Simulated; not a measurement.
**PbTe (Fm-3m): how ε∞ follows the gap**

The empty bands of PbTe (Fm-3m) are shifted up rigidly by Δ, and ε∞ is computed for each shift.

Symmetry: Fm-3m, No. 225, cubic system. Conventional cell: a = 6.462 Å, b = 6.462 Å, c = 6.462 Å, α = 90.00°, β = 90.00°, γ = 90.00°. Pb on site a is surrounded by 6 Te at 3.23 Å. Te on site b has 6 Pb at 3.23 Å as nearest neighbours.

Method: PBE, independent particles, k-mesh 6×6×6 with interpolation inside its cells, Gaussian parameter 0.1 eV.

Launch of the response step: `dft run input.yaml --threads 4 --pin off --max-ram 8192MiB --backend cpu --events-out ev --progress --plain --runs-dir out`. The series took 64 s in all, on 4 threads of Arm Neoverse V1, on a shared host.

```
Δ (eV)      ε∞
  0.00  29.247
  0.40  24.670
  0.80  21.442
  1.20  19.032
  1.60       ?
  2.00  15.651
```

With one effective transition at E₀ and fixed dipole strength, ε∞ − 1 = A/(E₀ + Δ), so 1/(ε∞ − 1) is linear in Δ.

Working, on the rows shown:

| x = Δ (eV) | y = 1/(ε∞ − 1) |
| --- | --- |
| 0 | 0.035402 |
| 0.4 | 0.0422476 |
| 0.8 | 0.0489189 |
| 1.2 | 0.055457 |
| 2 | 0.0682547 |

Means: x̄ = 0.88, ȳ = 0.050056. Σ(x − x̄)(y − ȳ) = 0.03885, Σ(x − x̄)² = 2.368. Slope = 0.03885 / 2.368 = 0.0164; intercept = ȳ − slope · x̄ = 0.03562. Turned back into ε∞, the line misses the rows shown by at most 0.17.

Q: Predict the last column of the withheld row from the fit.

A: At x = 1.6 the line gives y = 0.061867, that is 17.164. The run gave 17.156, so the interpolation is off by 0.0077, 0.1 % of the range in the table.

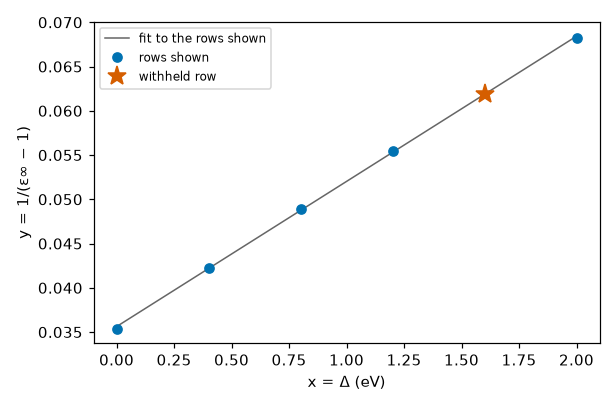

Refitted with all rows, the slope is 0.01641 and the intercept 0.035619. These give E₀ = intercept/slope = 2.2 eV, far above the least direct gap of 0.73 eV: most of the screening comes from transitions well over the edge. Over the first step ε∞ falls by 39 % per eV. Excitons are left out and so are local fields. Spin-orbit coupling is left out.

[Logs are printed without paths, hosts, clocks, repeated set-up lines and the standing remarks that a program may print on its own settings, such as how far it seeks lower states.]
